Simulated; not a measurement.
Consider SiO₂.

Input

```
crystal:
  lattice:
    - [4.7724628811, 0.0, 0.0]
    - [-2.3862314406, 4.1330740937, 0.0]
    - [0.0, 0.0, 5.3890650854]
  atoms:
    - { symbol: Si, position: [0.4705729289, 0.0, 0.3333333333] }
    - { symbol: Si, position: [0.0, 0.4705729289, 0.6666666667] }
    - { symbol: Si, position: [0.5294270711, 0.5294270711, 0.0] }
    - { symbol: O, position: [0.4126348346, 0.2666388283, 0.2142498562] }
    - { symbol: O, position: [0.7333611717, 0.1459960063, 0.5475831895] }
    - { symbol: O, position: [0.8540039937, 0.5873651654, 0.8809165228] }
    - { symbol: O, position: [0.2666388283, 0.4126348346, 0.7857501438] }
    - { symbol: O, position: [0.1459960063, 0.7333611717, 0.4524168105] }
    - { symbol: O, position: [0.5873651654, 0.8540039937, 0.1190834772] }
basis:
  ecutwfc: 520.0
kpoints:
  mp_grid: { grid: [6, 6, 6] }
hamiltonian:
  xc: pbesol
  pseudopotentials: { kind: paw, paw: { folder: soft_1 } }
scf:
  occupations: { method: gaussian, width: 0.05 }
output:
  forces: true
  stress: true
  eigenvalues: true
  write_density: true
  write_potential: true
  elf: true
  volumetric_format: npy
```

Command:

```sh
dft run input.yaml --threads 2 --pin off --max-ram 4096MiB --backend cpu --events-out ev --progress --plain --runs-dir out
```

Below, planes, directions and counts refer to the conventional cell (a = 4.77 Å, b = 4.77 Å, c = 5.39 Å, α = 90.00°, β = 90.00°, γ = 120.00°).

Space group P3₁21; a point of a scan over the structure, not its minimum; not relaxed (largest force 1.2 eV/Å); computed pressure about 19 GPa in this cell; PAW files of the earlier set (soft_1).

The calculation used an electronic-structure code, DFT PBEsol, scalar-relativistic, plane waves, PAW.

Predict the valence pseudo-density and electron localisation function between the atoms.

Si–O (1.59 Å): ρ is about 1.3 e/Å³ halfway; the ELF peaks at about 0.85 between the atoms (a short, strongly polar bond).

Does the calculation make it a metal, or give it a gap?

It is gapped, with a Kohn–Sham gap of 6.3 eV on the k-point mesh, an upper bound to the gap of this method.

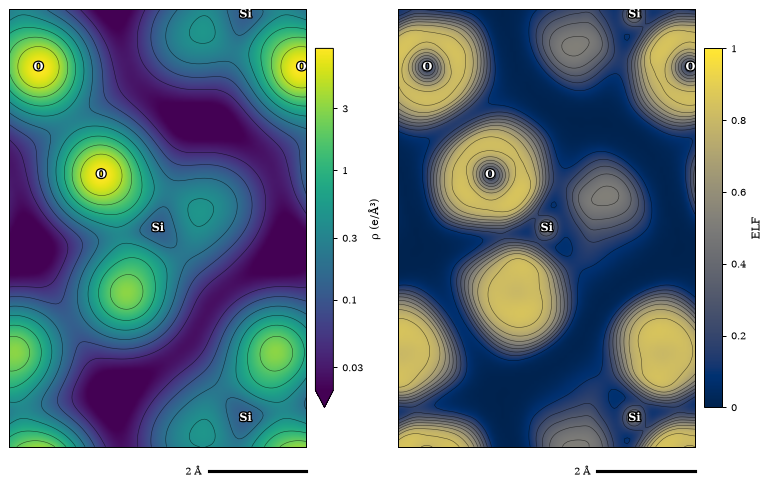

Computed valence pseudo-density and electron localisation function on the (110) plane of the conventional cell, in this order. Atoms just off the plane (O, 0.5 Å away) can leave unmarked features too.

In a PAW calculation such maps are meaningful between the atoms, not at the nuclei.

The PBEsol single point behind this (9 atoms in its input) took 22 s of wall time on 2 threads of Arm Neoverse N1, with a peak memory of 0.41 GiB. The host was shared with other jobs. The program was a development build.
